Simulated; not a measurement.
# AlAu (Pm-3m): cost and accuracy of phonon frequencies, part 3 of 3

Wanted: the same phonon run on AlAu (Pm-3m) at several levels of theory.

DFT PBEsol, scalar-relativistic, plane waves, PAW (the session's first sound run).

So far, highest frequency on the path or at a solved wavevector (cm⁻¹): step 4 (phonons at this level, cutoff 420 eV, level PBEsol, PAW) 280.

**8. Phonons at this level, cutoff 1034.03 eV, level BLYP, NC**

Level of this step: DFT BLYP, scalar-relativistic, plane waves, norm-conserving pseudopotentials.

Phonons at this level's own cell.

Input file input.yaml:

```yaml
crystal:
  lattice:
    - [3.3053238267, 0.0, 0.0]
    - [0.0, 3.3053238267, 0.0]
    - [0.0, 0.0, 3.3053238267]
  atoms:
    - { symbol: Al, position: [0.0, 0.0, 0.0] }
    - { symbol: Au, position: [0.5, 0.5, 0.5] }
kpoints:
  mp_grid: { grid: [12, 12, 12] }
hamiltonian:
  xc: blyp
  pseudopotentials: { kind: nc }
scf:
  occupations: { method: methfessel_paxton, width: 0.15 }
output:
  eigenvalues: true
phonons:
  method: dfpt
  qmesh: [2, 2, 2]
  temperatures: { t_max: 1000, t_step: 50 }
  qpath:
    path:
      - [[0.0, 0.0, 0.0], [0.0, 0.5, 0.0], [0.5, 0.5, 0.0], [0.0, 0.0, 0.0], [0.5, 0.5, 0.5], [0.0, 0.5, 0.0]]
      - [[0.5, 0.5, 0.5], [0.5, 0.5, 0.0]]
    npoints: 10
```

Started as:

```
> dft run input.yaml --threads 4 --pin off --max-ram 7168MiB --backend cpu --events-out ev --progress --plain --runs-dir out
```

Numbers of over 12 decimals in the logs are rounded to 6 here.

The program printed:

```text
[...]
Crystal: 2 atoms, lattice volume = 36.111 Å³
Basis set: ecut = 1034.032677 eV, 2777 PW (Γ), exchange–correlation on 72×72×72 points (8 copies of the dense FFT grid, shifted against one another)
Bands: 15, of which v1, the nominal top of the filled ones, is band 11 counted from 1 (10 counted from 0)
Symmetry: 48 space group operations
k-points: 84 of 1728
[...]
k-point 83: bands = [... 7 lower, 10.6020, 10.6020, 13.4346, 15.5742, 15.5742, 15.5742, 15.9425, 17.7257]
[...]
ASR residual: 6.073e-4 → 0.000e0 eV/Å²; symmetrization residual: 1.121e-5 eV/Å²
  ASR residual per site (eV/Å²): 7.24e-6 6.07e-4
  Γ frequencies (cm⁻¹): 0.00 0.00 0.00 60.84 60.84 60.84
--- Phonons (arbitrary-q DFPT): 4 irreducible q on the 2×2×2 mesh ---
[...]
interpolated dispersion: 62 rows × 6 modes
[...]
[key lines of the parts left out:]
SCF converged after 8 iterations
Free energy (F): -4188.983262 eV
Fermi energy:    14.196592 eV
```

It took 1.8 min on 4 threads of Arm Neoverse V1, shared host; peak memory 1.5 GiB; 7.1 min of CPU time.

The highest optical mode at the zone centre (no LO-TO term) is 60.8 cm⁻¹, -98.3 cm⁻¹ against the base run, at a volume +12.8 % from the base. Acoustic zeros apart, the lowest mode solved is imaginary, 60.3i cm⁻¹, so the energy falls along it.

**9. Side by side**

Times are for 4 threads of Arm Neoverse V1, shared host. The series side by side:

```
no.        level  highest optical mode at the zone centre (no LO-TO term) (cm⁻¹)  volume per atom (Å³)     time  memory (GiB)
  1  PBEsol, PAW                                                           159.1                 16.00     41 s          0.69
  2     LDA, PAW                                                           158.8                 15.62     39 s          0.68
  3     BLYP, NC                                                           60.84                 18.06  1.8 min           1.5
```

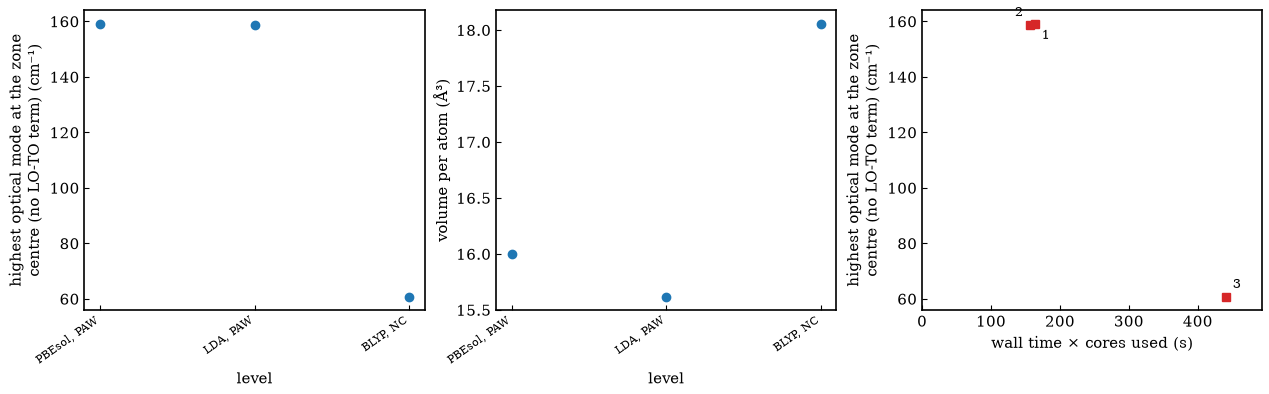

The series as plots; the last panel sets the first result against cost, with the runs numbered as in the table.

The runs together. Table of phonon density of states by wavenumber; read off at these points; values in 1/cm⁻¹/cell:

```
wavenumber (cm⁻¹)  PBEsol, PAW  LDA, PAW  BLYP, NC
            -40.0      0.00765    0.0143    0.0353
            -37.5       0.0122    0.0208    0.0454
            -27.5       0.0325    0.0325    0.0293
            -20.0       0.0227    0.0203    0.0381
            -12.5       0.0137    0.0140    0.0494
              0.0       0.0119    0.0118    0.0235
             20.0       0.0461     0.048    0.0308
             27.5       0.0617    0.0607    0.0310
             40.0       0.0343    0.0328    0.0161
             42.5       0.0380    0.0335    0.0141
             60.0       0.0247    0.0233   0.00206
             80.0      0.00251   0.00287    0.0281
            100.0            0         0    0.0208
            120.0            0         0    0.0204
            140.0            0         0    0.0279
            160.0      0.00238   0.00224    0.0326
            177.5       0.0504    0.0464    0.0135
            180.0       0.0472    0.0456    0.0123
            200.0       0.0287    0.0269   0.00594
            217.5       0.0407    0.0331    8.6e-4
            220.0       0.0394    0.0349         -
            240.0       0.0287    0.0330         -
            260.0      0.00928    0.0114         -
            280.0       9.2e-4   0.00335         -
```

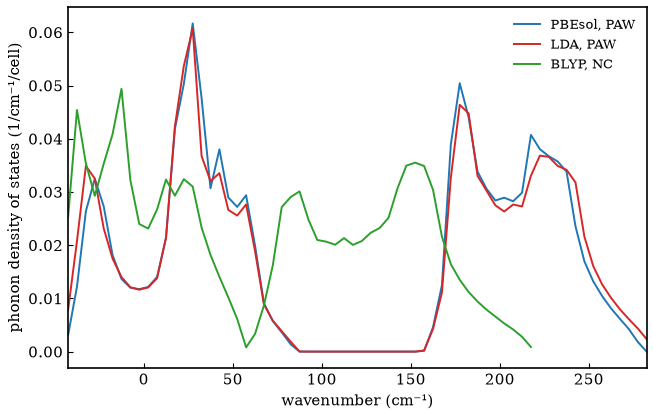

Phonon density of states against wavenumber.

The runs together, line Al. The partial phonon density of states, Al by wavenumber; read off at these points; values in 1/cm⁻¹/cell:

```
wavenumber (cm⁻¹)  PBEsol, PAW  LDA, PAW  BLYP, NC
            -40.0       7.5e-4   0.00108    8.7e-4
            -20.0      0.00157   0.00127   0.00241
              0.0       1.9e-4    1.1e-4    8.8e-4
             20.0      0.00288   0.00296   0.00334
             40.0      0.00161   0.00159   0.00150
             60.0       7.5e-4    7.2e-4   0.00204
             80.0       5.9e-5    6.7e-5    0.0298
            100.0            0         0    0.0232
            120.0            0         0    0.0279
            140.0            0         0    0.0246
            151.7            0    7.4e-6    0.0336
            160.0      0.00223   0.00223    0.0296
            180.0       0.0459    0.0427    0.0109
            182.7       0.0465    0.0434    0.0105
            200.0       0.0366    0.0329   0.00519
            220.0       0.0385    0.0340    4.6e-4
            222.4       0.0357    0.0368    7.2e-5
            240.0       0.0275    0.0316         -
            260.0      0.00927    0.0115         -
            280.0      0.00105   0.00352         -
```

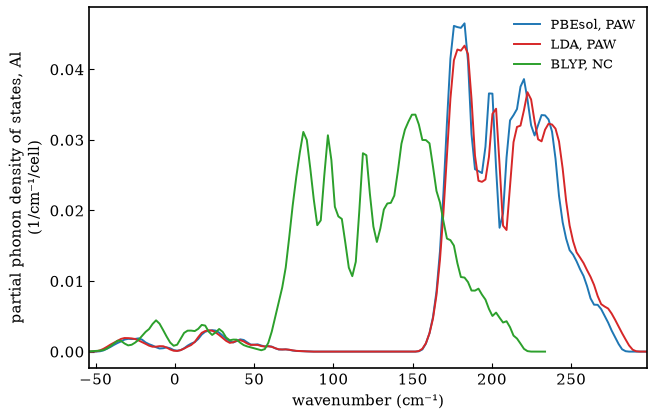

Partial phonon density of states, Al, plotted against wavenumber.

**10. The ladder**

All rungs together, with their cost.

Cost is the CPU time of the rung's last relaxation and its phonon run. Ladder, by row:

```
      level  volume (Å³/atom)  gap on mesh (eV)  highest optical mode at Γ (cm⁻¹)  lowest solved mode, acoustic zeros apart (cm⁻¹)  highest frequency (cm⁻¹)  zero-point energy (eV/cell)  mean ε∞  core-minutes
PBEsol, PAW                16                 0                             159.1                                            -44.5                     280.1                            –        –           2.7
   LDA, PAW             15.62                 0                             158.8                                            -46.5                     286.1                            –        –           2.7
   BLYP, NC             18.06                 0                              60.8                                            -60.3                       219                            –        –           8.6
```

**11. What came out**

| Quantity | Value |
| --- | --- |
| highest optical mode at the zone centre (no LO-TO term), PBEsol, PAW | 159 cm⁻¹ |
| highest optical mode at the zone centre (no LO-TO term), LDA, PAW | 159 cm⁻¹ |
| highest optical mode at the zone centre (no LO-TO term), BLYP, NC | 60.8 cm⁻¹ |

What this shows: Across the rungs the highest optical mode at the zone centre (no LO-TO term) spans 61 cm⁻¹ (BLYP, NC) to 159 cm⁻¹ (PBEsol, PAW), a spread of 61.8 % of the base value, while the cell spans 15.62 (LDA, PAW) to 18.06 Å³/atom (BLYP, NC). The structure has imaginary modes at every level. The phonon runs cost from 2.4 min (LDA, PAW) to 7.1 min (BLYP, NC) of CPU time. With no gap, or one that is small against the smearing, the frequencies hang on the k mesh and the smearing, most of all near Kohn anomalies. Spin-orbit coupling is left out, which can matter for the heavy elements here. These are harmonic frequencies at zero temperature: anharmonic shifts, linewidths and thermal expansion are left out.

[Logs are printed without paths, hosts, clocks, repeated set-up lines and the standing remarks that a program may print on its own settings, such as how far it seeks lower states.]

[Hosts, paths, dates, database ids (printed as entryN), source tags and the programs' standing remarks are cut or masked in the printed files.]
